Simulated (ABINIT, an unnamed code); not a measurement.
**Lattice dynamics of SnAs (Fm-3m) in two programs**

How does SnAs (Fm-3m) vibrate, and is this structure a minimum?

Main program and level: ABINIT 10.8.3; DFT PBE, scalar-relativistic, plane waves, PseudoDojo norm-conserving pseudopotentials.

The database entry behind the starting cell differs from later determinations by our own check (an axis about 0.7 % short against later determinations), so it need not match the best structure at ambient conditions.

## 1. Set-up

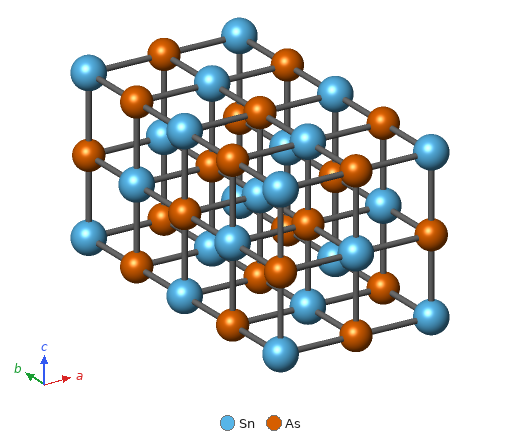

Start, viewed from a free direction; tin blue, arsenic orange. 1×2×1 cells are drawn. This picture shows the conventional cell, with its axes. Some periodic images of atoms are drawn too.

Coordinates:

```cif
data_structure
_symmetry_space_group_name_H-M 'P 1'
_symmetry_Int_Tables_number 1
_cell_length_a 4.0171
_cell_length_b 4.0171
_cell_length_c 4.0171
_cell_angle_alpha 60.000
_cell_angle_beta 60.000
_cell_angle_gamma 60.000
_cell_volume 45.84
loop_
_atom_site_label
_atom_site_type_symbol
_atom_site_fract_x
_atom_site_fract_y
_atom_site_fract_z
_atom_site_occupancy
Sn1 Sn 0.00000 0.00000 0.00000 1
As2 As 0.50000 0.50000 0.50000 1
```

## 2. A first look

A first run with smearing and empty bands tells whether the crystal has a gap, which decides between fixed occupations and smearing later on.

The input, probe.abi:

```
# ground state
tolvrs 1.0d-08
prtden 1
prtwf 1

# basis, mesh and filling
ecut 38.0
ngkpt 6 6 6
nshiftk 1
shiftk 0.0 0.0 0.0
istwfk *1
occopt 7
tsmear 0.005
nband 22
nstep 100
diemac 9.0
prtebands 0
prtgsr 0

# cell and atoms
acell 3*1.0 Angstrom
rprim 
    0.0 2.8405 2.8405
    2.8405 0.0 2.8405
    2.8405 2.8405 0.0
ntypat 2
znucl 50 33
natom 2
typat 1 2
xred 
    0.0 0.0 0.0
    0.5 0.5 0.5
pp_dirpath "./pseudo"
pseudos "Sn.upf, As.upf"
```

Command:

```
OMP_NUM_THREADS=1 mpirun -n 16 abinit probe.abi > probe.log
```

Numbers of over 12 decimals in the logs are rounded to 6 here.

probe.abo, the main output file:

```text
[banners, grids, parts of the stress and lines that vanish by symmetry left out]
- input  file    -> probe.abi
- output file    -> probe.abo
- root for input  files -> probei
[...]
Symmetries : space group Fm -3 m (#225); Bravais cF (face-center cubic)
[...]
mpw =        3486          nfft =       91125          nkpt =          16
[...]
== DATASET  1 ==================================================================
[...]
cutoff_energies: {ecut:  38.0, pawecutdg:  -1.0, }
[...]
ETOT  1  -184.25630809021    -1.843E+02 9.902E-01 2.193E+01
 ETOT  2  -184.87164919706    -6.153E-01 9.846E-03 2.262E+01
 ETOT  3  -184.87486811004    -3.219E-03 9.911E-03 3.398E+00
 ETOT  4  -184.87538245882    -5.143E-04 8.724E-03 6.948E-02
 ETOT  5  -184.87538822793    -5.769E-06 2.087E-03 1.080E-02
 ETOT  6  -184.87538972054    -1.493E-06 1.191E-03 3.176E-04
 ETOT  7  -184.87538975259    -3.205E-08 4.833E-04 4.321E-05
 ETOT  8  -184.87538975845    -5.860E-09 3.200E-04 1.199E-08
 ETOT  9  -184.87538975845    -5.940E-12 3.667E-04 1.129E-10
 At SCF step    9       vres2   =  1.13E-10 < tolvrs=  1.00E-08 =>converged.
[...]
sigma(1 1)= -1.31573849E-04  sigma(3 2)=  0.00000000E+00
  sigma(2 2)= -1.31573849E-04  sigma(3 1)=  0.00000000E+00
  sigma(3 3)= -1.31573849E-04  sigma(2 1)=  0.00000000E+00
[...]
convergence: {deltae: -5.940E-12, res2:  1.129E-10, residm:  3.667E-04, diffor: null, }
etotal    :  -1.84875390E+02
[...]
sigma(1 1)= -1.31573849E-04  sigma(3 2)=  0.00000000E+00
  sigma(2 2)= -1.31573849E-04  sigma(3 1)=  0.00000000E+00
  sigma(3 3)= -1.31573849E-04  sigma(2 1)=  0.00000000E+00
[...]
- sigma(1 1)= -3.87103629E+00  sigma(3 2)=  0.00000000E+00
- sigma(2 2)= -3.87103629E+00  sigma(3 1)=  0.00000000E+00
- sigma(3 3)= -3.87103629E+00  sigma(2 1)=  0.00000000E+00
[...]
fcart     -0.0000000000E+00 -0.0000000000E+00 -0.0000000000E+00
           strten     -1.3157384923E-04 -1.3157384923E-04 -1.3157384923E-04
================================================================================

[key lines of the parts left out:]
pressure_GPa:   3.8710E+00
```

Wall time 5.8 s (16 MPI ranks of Arm Neoverse V2, shared host).

Numbers from this step:

```
volume per atom   : 22.92 Å³
pressure          : 3.871 GPa
gap on the k-mesh : 0 eV
```

No gap opens on this mesh, so smearing is kept; the printed pressure holds the stress of the finite basis too.

## 3. Relaxing the cell and atoms

The harmonic expansion needs vanishing forces, and a free crystal bears no stress, so cell and atoms are brought to rest. Stress is more sensitive to the basis than forces are: the last 3 Ha under the cutoff are smoothed with ecutsm, and the cutoff is raised above that of the later runs.

The input, relax.abi:

```
# relaxation
ionmov 2
optcell 2
dilatmx 1.08
ntime 40
tolmxf 1.0d-05
tolvrs 1.0d-14
prtwf 0
prtden 0
chksymtnons 0

# basis, mesh and filling
ecut 47.0
ecutsm 3.0
ngkpt 8 8 8
nshiftk 1
shiftk 0.0 0.0 0.0
istwfk *1
occopt 7
tsmear 0.01
nband 22
nstep 100
diemac 1000000.0
prtebands 0
prtgsr 0

# cell and atoms
acell 3*1.0 Angstrom
rprim 
    0.0 2.8405 2.8405
    2.8405 0.0 2.8405
    2.8405 2.8405 0.0
ntypat 2
znucl 50 33
natom 2
typat 1 2
xred 
    0.0 0.0 0.0
    0.5 0.5 0.5
pp_dirpath "./pseudo"
pseudos "Sn.upf, As.upf"
```

Command:

```
OMP_NUM_THREADS=1 mpirun -n 16 abinit relax.abi > relax.log
```

relax.abo, the main output file:

```text
[banners, grids, parts of the stress and lines that vanish by symmetry left out]
- input  file    -> relax.abi
- output file    -> relax.abo
- root for input  files -> relaxi
[...]
Symmetries : space group Fm -3 m (#225); Bravais cF (face-center cubic)
[...]
mpw =        6022          nfft =      157464          nkpt =          29
[...]
== DATASET  1 ==================================================================
[...]
-    --> not optimal distribution: autoparal keyword recommended in input file <--
[...]
cutoff_energies: {ecut:  47.0, pawecutdg:  -1.0, }
[...]
ETOT  1  -184.19912084336    -1.842E+02 1.225E+00 4.639E+01
 ETOT  2  -184.87331072345    -6.742E-01 1.955E-02 3.315E+01
 ETOT  3  -184.87621394455    -2.903E-03 6.880E-03 3.894E+00
 ETOT  4  -184.87654648921    -3.325E-04 3.886E-03 6.549E-02
 ETOT  5  -184.87654890485    -2.416E-06 8.103E-04 6.443E-03
[...]
At SCF step   12       vres2   =  1.27E-15 < tolvrs=  1.00E-14 =>converged.
[...]
sigma(1 1)= -1.71566578E-04  sigma(3 2)=  0.00000000E+00
  sigma(2 2)= -1.71566578E-04  sigma(3 1)=  0.00000000E+00
  sigma(3 3)= -1.71566578E-04  sigma(2 1)=  0.00000000E+00
[...]
convergence: {deltae: -8.811E-12, res2:  1.273E-15, residm:  2.001E-04, diffor: null, }
etotal    :  -1.84876549E+02
[...]
ETOT  1  -184.87099849527    -1.849E+02 8.152E-05 1.022E+02
[...]
At SCF step   11       vres2   =  1.57E-15 < tolvrs=  1.00E-14 =>converged.
[...]
sigma(1 1)= -1.28416585E-04  sigma(3 2)=  0.00000000E+00
  sigma(2 2)= -1.28416585E-04  sigma(3 1)=  0.00000000E+00
  sigma(3 3)= -1.28416585E-04  sigma(2 1)=  0.00000000E+00
[...]
convergence: {deltae: -7.987E-12, res2:  1.570E-15, residm:  1.663E-05, diffor: null, }
etotal    :  -1.84877268E+02
[...]
ETOT  1  -184.81216500958    -1.848E+02 1.871E-04 1.054E+03
[...]
At SCF step   12       vres2   =  3.44E-15 < tolvrs=  1.00E-14 =>converged.
[...]
sigma(1 1)= -1.05633515E-05  sigma(3 2)=  0.00000000E+00
  sigma(2 2)= -1.05633515E-05  sigma(3 1)=  0.00000000E+00
  sigma(3 3)= -1.05633515E-05  sigma(2 1)=  0.00000000E+00
[...]
convergence: {deltae: -7.390E-13, res2:  3.444E-15, residm:  1.546E-07, diffor: null, }
etotal    :  -1.84878308E+02
[...]
ETOT  1  -184.87773535251    -1.849E+02 2.947E-06 9.076E+00
[...]
At SCF step   11       vres2   =  2.15E-16 < tolvrs=  1.00E-14 =>converged.
[...]
sigma(1 1)= -7.95596578E-07  sigma(3 2)=  0.00000000E+00
  sigma(2 2)= -7.95596578E-07  sigma(3 1)=  0.00000000E+00
  sigma(3 3)= -7.95596578E-07  sigma(2 1)=  0.00000000E+00
[...]
convergence: {deltae: -1.125E-11, res2:  2.152E-16, residm:  4.186E-08, diffor: null, }
etotal    :  -1.84878316E+02
[...]
ETOT  1  -184.87831225192    -1.849E+02 8.970E-08 6.053E-02
[...]
ETOT  9  -184.87831612957     4.349E-12 1.164E-09 5.369E-14
 ETOT 10  -184.87831612956     1.111E-11 4.934E-10 1.815E-16
 At SCF step   10       vres2   =  1.81E-16 < tolvrs=  1.00E-14 =>converged.
[...]
sigma(1 1)= -5.88338652E-09  sigma(3 2)=  0.00000000E+00
  sigma(2 2)= -5.88338652E-09  sigma(3 1)=  0.00000000E+00
  sigma(3 3)= -5.88338652E-09  sigma(2 1)=  0.00000000E+00
[...]
convergence: {deltae:  1.111E-11, res2:  1.815E-16, residm:  4.934E-10, diffor: null, }
etotal    :  -1.84878316E+02
[...]
At Broyd/MD step   5, gradients are converged :
[...]
sigma(1 1)= -5.88338652E-09  sigma(3 2)=  0.00000000E+00
  sigma(2 2)= -5.88338652E-09  sigma(3 1)=  0.00000000E+00
  sigma(3 3)= -5.88338652E-09  sigma(2 1)=  0.00000000E+00
[...]
- sigma(1 1)= -1.73095207E-04  sigma(3 2)=  0.00000000E+00
- sigma(2 2)= -1.73095207E-04  sigma(3 1)=  0.00000000E+00
- sigma(3 3)= -1.73095208E-04  sigma(2 1)=  0.00000000E+00
[...]
fcart     -0.0000000000E+00 -0.0000000000E+00 -0.0000000000E+00
           strten     -5.8833865176E-09 -5.8833865176E-09 -5.8833865245E-09
================================================================================

[key lines of the parts left out:]
pressure_GPa:   1.7310E-04
Total energy (etotal) [Ha]= -1.84878316129558E+02
```

It took 66 s on 16 MPI ranks; 18 min of CPU time.

Relaxation path:

```
step  energy less that of the first step (eV)  largest force (eV/Å)  volume (Å³)
   1                                   0.0000                0.0000        45.84
   2                                  -0.0196                0.0000        46.55
   3                                  -0.0478                0.0000        48.85
   4                                  -0.0481                0.0000        49.07
   5                                  -0.0481                0.0000        49.09
```

```
conventional cell, symmetrised  before  after  change
                         a (Å)   5.681  5.812  +2.3 %
                         b (Å)   5.681  5.812  +2.3 %
                         c (Å)   5.681  5.812  +2.3 %
              volume (Å³/atom)   22.92  24.55  +7.1 %
```

Final coordinates:

```xyz
2
Lattice="0.0000 2.9062 2.9062 2.9062 0.0000 2.9062 2.9062 2.9062 0.0000" Properties=species:S:1:pos:R:3 pbc="T T T"
Sn    0.0000    0.0000    0.0000
As    2.9062    2.9062    2.9062
```

This step gave:

| Item | Value |
| --- | --- |
| volume per atom | 24.55 Å³ |
| pressure | 1.73e-4 GPa |

The volume changes by +7.1 % in this run and stands +7.1 % from the first cell.

## 4. Ground state

The response is built on these wavefunctions, so the potential is converged far more tightly than an energy would need. Smearing stays on, as the first look found no gap above 0.3 eV.

The input, gs.abi:

```
# ground state
tolvrs 1.0d-16
prtden 1
prtwf 1

# basis, mesh and filling
ecut 38.0
ngkpt 8 8 8
nshiftk 1
shiftk 0.0 0.0 0.0
istwfk *1
occopt 7
tsmear 0.01
nband 22
nstep 100
diemac 1000000.0
prtebands 0
prtgsr 0

# cell and atoms
acell 3*1.0 Angstrom
rprim 
    0.0 2.906180371 2.906180371
    2.906180371 0.0 2.906180371
    2.906180371 2.906180371 0.0
ntypat 2
znucl 50 33
natom 2
typat 1 2
xred 
    0.0 0.0 0.0
    0.5 0.5 0.5
pp_dirpath "./pseudo"
pseudos "Sn.upf, As.upf"
```

Command:

```
OMP_NUM_THREADS=1 mpirun -n 16 abinit gs.abi > gs.log
```

gs.abo, the main output file:

```text
[banners, grids, parts of the stress and lines that vanish by symmetry left out]
- input  file    -> gs.abi
- output file    -> gs.abo
- root for input  files -> gsi
[...]
Symmetries : space group Fm -3 m (#225); Bravais cF (face-center cubic)
[...]
mpw =        3727          nfft =       91125          nkpt =          29
[...]
== DATASET  1 ==================================================================
[...]
-    --> not optimal distribution: autoparal keyword recommended in input file <--
[...]
cutoff_energies: {ecut:  38.0, pawecutdg:  -1.0, }
[...]
ETOT  1  -184.08599355569    -1.841E+02 1.046E+00 1.983E+01
 ETOT  2  -184.87407850420    -7.881E-01 2.895E-02 2.337E+01
 ETOT  3  -184.87732050326    -3.242E-03 1.803E-02 4.060E+00
 ETOT  4  -184.87793884719    -6.183E-04 4.260E-03 7.937E-02
 ETOT  5  -184.87794473436    -5.887E-06 2.332E-03 7.219E-03
[...]
ETOT 12  -184.87794577884     7.077E-12 2.013E-04 1.840E-15
 ETOT 13  -184.87794577884     2.103E-12 1.792E-04 6.981E-18
 At SCF step   13       vres2   =  6.98E-18 < tolvrs=  1.00E-16 =>converged.
[...]
sigma(1 1)=  2.61648410E-05  sigma(3 2)=  0.00000000E+00
  sigma(2 2)=  2.61648410E-05  sigma(3 1)=  0.00000000E+00
  sigma(3 3)=  2.61648410E-05  sigma(2 1)=  0.00000000E+00
[...]
convergence: {deltae:  2.103E-12, res2:  6.981E-18, residm:  1.792E-04, diffor: null, }
etotal    :  -1.84877946E+02
[...]
sigma(1 1)=  2.61648410E-05  sigma(3 2)=  0.00000000E+00
  sigma(2 2)=  2.61648410E-05  sigma(3 1)=  0.00000000E+00
  sigma(3 3)=  2.61648410E-05  sigma(2 1)=  0.00000000E+00
[...]
- sigma(1 1)=  7.69796199E-01  sigma(3 2)=  0.00000000E+00
- sigma(2 2)=  7.69796199E-01  sigma(3 1)=  0.00000000E+00
- sigma(3 3)=  7.69796199E-01  sigma(2 1)=  0.00000000E+00
[...]
fcart     -0.0000000000E+00 -0.0000000000E+00 -0.0000000000E+00
           strten      2.6164840992E-05  2.6164840992E-05  2.6164840992E-05
================================================================================

[key lines of the parts left out:]
pressure_GPa:  -7.6980E-01
```

Run time: 11 s. Hardware: 16 MPI ranks; 3 min of CPU time.

Read from the output:

```
pressure : -0.7698 GPa
```

The cell stands at -0.77 GPa: the relaxation ran with a smoothed and higher cutoff, and the difference is a stress of the finite basis.

(Continued in part 2 of 4.)

[Host names and launcher messages were left out of these logs when they were recorded.]

[Logs are printed without paths, hosts, clocks, repeated set-up lines and the standing remarks that a program may print on its own settings, such as how far it seeks lower states.]

[Hosts, paths, dates, database ids (printed as entryN), source tags and the programs' standing remarks are cut or masked in the printed files.]
